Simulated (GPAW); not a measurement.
AlWO4 (Cmmm), O K edge of atom 3, with 1 Al at 1.89 Å and 2 W at 2.01 Å (distorted trigonal planar, site symmetry m2m). Method: GPAW, LDA, excited-electron core hole (neutral cell), 30-atom cell with 6.6 Å between holes, 4×3×4 k points, dipole transitions, Gaussian full width 0.9 eV up to 4 eV, rising linearly to 3.5 eV at 25 eV, without spin-orbit coupling.

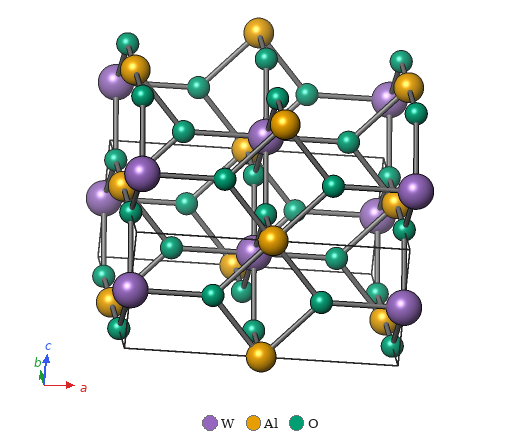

The structure (tungsten purple, aluminium orange, oxygen teal). 1×1×2 conventional cells are drawn. Some periodic images of atoms are drawn too.

```xyz
6
Lattice="3.1717 -3.3217 0.0000 3.1717 3.3217 0.0000 0.0000 0.0000 2.8222" Properties=species:S:1:pos:R:3 pbc="T T T"
W     0.0000    0.0000    1.4111
Al    3.1717    0.0000    0.0000
O     3.1717    1.8914    0.0000
O     3.1717   -1.8914    0.0000
O     4.4296    0.0000    1.4111
O     1.9138    0.0000    1.4111
```

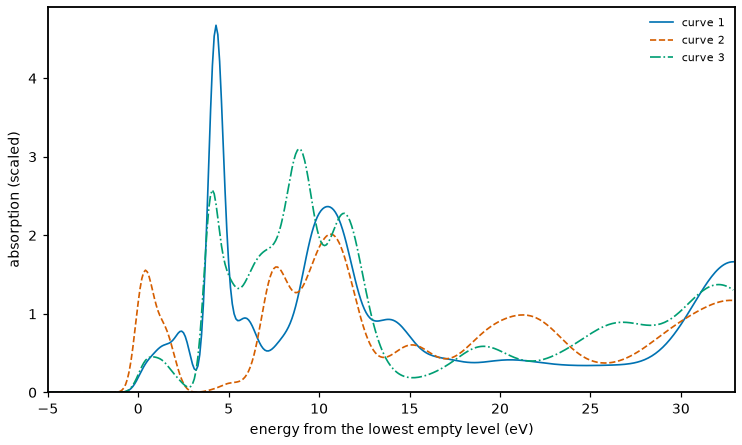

Energy from the lowest empty level; a common scale on which the isotropic spectrum has a mean of 1 over the first 20 eV.

Q: The curves are for the electric vector along different Cartesian axes of the cell as given, averaged over the symmetry-equivalent atoms. Which is which?

Curve 1: along z, main maxima 2.4 eV (0.78), 4.3 eV (4.68) and 10.5 eV (2.37). Curve 2: along x, main maxima 0.4 eV (1.56), 7.6 eV (1.60) and 10.6 eV (2.01). Curve 3: along y, main maxima 0.8 eV (0.45), 4.1 eV (2.58), 8.9 eV (3.10) and 11.4 eV (2.28). A K edge sees empty p states; the first features are O p mixed into the empty d states of the W neighbours, and the broad ones above probably into the cations' higher empty bands. Each direction probes the empty orbitals that point along it. The primitive cell holds an odd number of electrons, so a spin-paired run has to come out metallic; that is right for a metal, but some such compounds are magnetic or distorted insulators. The crystal has 2 inequivalent O sites and not all are shown here, while a measurement adds them all.

Measured cost of the runs behind these results (GPAW, LDA, AlWO4, cutoff 500 eV), all on 4 MPI ranks of Arm Neoverse V2, shared host:

| run | atoms | k-mesh | spectrum's k-mesh | empty bands | core hole | wall time |
| --- | --- | --- | --- | --- | --- | --- |
| SCF | 6 | 6×6×9 | – | – | – | 13 s |
| core-level spectrum | 30 | 3×3×3 | 4×3×4 | 204 | XCH | 14 min |

[Banner, clock and machine lines of the logs are left out without a mark of their own.]

[Logs are printed without paths, hosts, clocks, repeated set-up lines and the standing remarks that a program may print on its own settings, such as how far it seeks lower states.]

[Hosts, paths, dates, database ids (printed as entryN), source tags and the programs' standing remarks are cut or masked in the printed files.]

[Lists of maxima count a maximum above −3 eV only where it reaches 4 % of the highest in the window and stands out from its surroundings by 2 % of it (1.5 % where it reaches 55 %); shoulders and weaker maxima are passed over, and of the rest the first, up to two pre-edge ones and the few strongest are named.]
